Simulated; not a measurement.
**Single-point calculation of CH5ClSi**

System: CH5ClSi.
Method: RKS PBE0-D4/def2-TZVPP.

The geometry comes from this level: PBE0-D4/def2-TZVP.

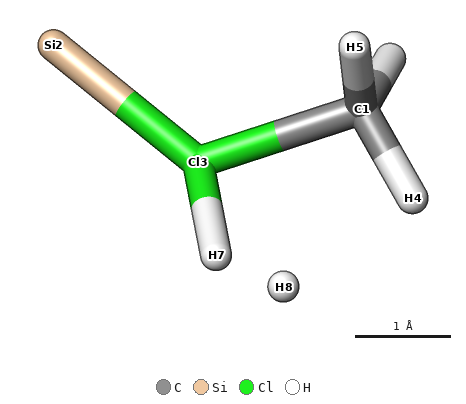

**Figure 1.** The structure (stick view, seen at a tilt; atoms are numbered from 1 in the order of the input). Bond lengths as drawn: Cl–H 1.45 Å, Cl–Si 1.99 Å, C–Cl 1.85 Å and C–H 1.09 Å.

Input:
```yaml
crystal:
  periodic: [false, false, false]
  atoms:
    - {symbol: C, position_ang: [-0.558001, 0.736130, -0.169792]}
    - {symbol: Si, position_ang: [2.147587, -0.255486, 1.609257]}
    - {symbol: Cl, position_ang: [0.692002, -0.543880, 0.283658]}
    - {symbol: H, position_ang: [-1.167606, 0.222745, -0.916529]}
    - {symbol: H, position_ang: [0.017767, 1.588363, -0.530043]}
    - {symbol: H, position_ang: [-1.086568, 0.938602, 0.758659]}
    - {symbol: H, position_ang: [0.759888, -0.866842, -1.132740]}
    - {symbol: H, position_ang: [-0.794590, -1.662299, 0.178257]}
basis:
  gaussian: {orbitals: def2-TZVPP}
hamiltonian: {xc: pbe0, dispersion: d4}
output: {orbitals: {seedname: orbitals}}
```

Hardware: 2 threads of Arm Neoverse V1, 23 GiB of memory available, shared host.

Run as:
```bash
dft run in.yaml --threads 2 --pin off --events-out ev --progress --plain --max-ram 4352MiB
```

What the program printed:
```
Functional definition: PBE0
  name "PBE0"
  cite "Adamo & Barone, J. Chem. Phys. 110, 6158 (1999) doi:10.1063/1.478522"
  cite "Perdew, Burke & Ernzerhof, Phys. Rev. Lett. 77, 3865 (1996) doi:10.1103/PhysRevLett.77.3865"
  parent pbe
  parameter a = 0.25
  parameter kappa = 0.804
  parameter beta = 0.06672455060314922
  exchange = (1 - a)*pbe_x(kappa = kappa, mu = beta*pi^2/3) + a*exact_x
  correlation = pbe_c(beta = beta)
1091 factors; their error is unknown
mean field evaluation 1: about -21494.1581 eV, gradient 5.1e1 eV
mean field evaluation 2: about -21476.5833 eV, gradient 8.1e1 eV
mean field evaluation 4: about -21500.3178 eV, gradient 1.4e1 eV
mean field evaluation 8: about -21501.1131 eV, gradient 1.3e-1 eV
mean field evaluation 16: about -21501.1518 eV, gradient 1.2e-3 eV
mean field -21501.15175980 eV, -790.1527531687 hartree, gradient 2.7e-5 eV, S^2 0.000000; 0 other end points of the search recorded, 0 dependent functions left out
reference -21501.15178895 eV, -790.1527542396 hartree; 21, 21 occupied and 164, 164 virtual orbitals, 1091 factors
Total energy: -21501.30599928 eV, -790.1584213650 hartree
```

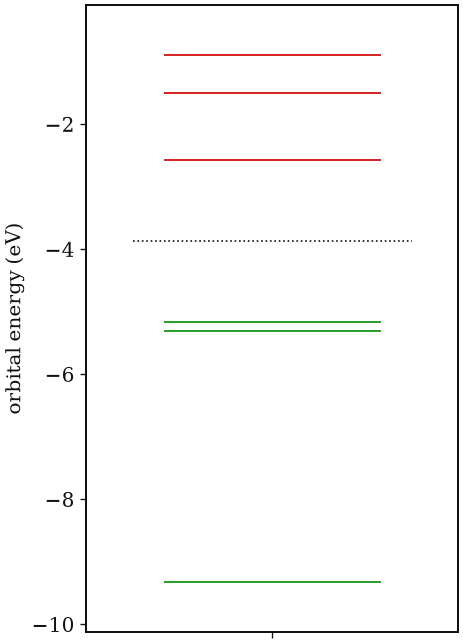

**Figure 2.** Orbital energies near the frontier; the dotted line parts filled from empty levels, and levels within 0.02 eV of each other stand side by side. Highest filled −5.16 eV, lowest empty −2.58 eV, 2.58 eV apart.

Results in brief:

- outcome: converged
- total energy: −21501.3060 eV
- mean-field energy: −21501.1518 eV
- dispersion energy: −0.1542 eV
- SCF solution under orbital rotations: stable
- HOMO: −5.16 eV
- LUMO: −2.58 eV
- wall time: 3.3 s (CPU time 6.3 s)
- peak memory: 0.34 GiB
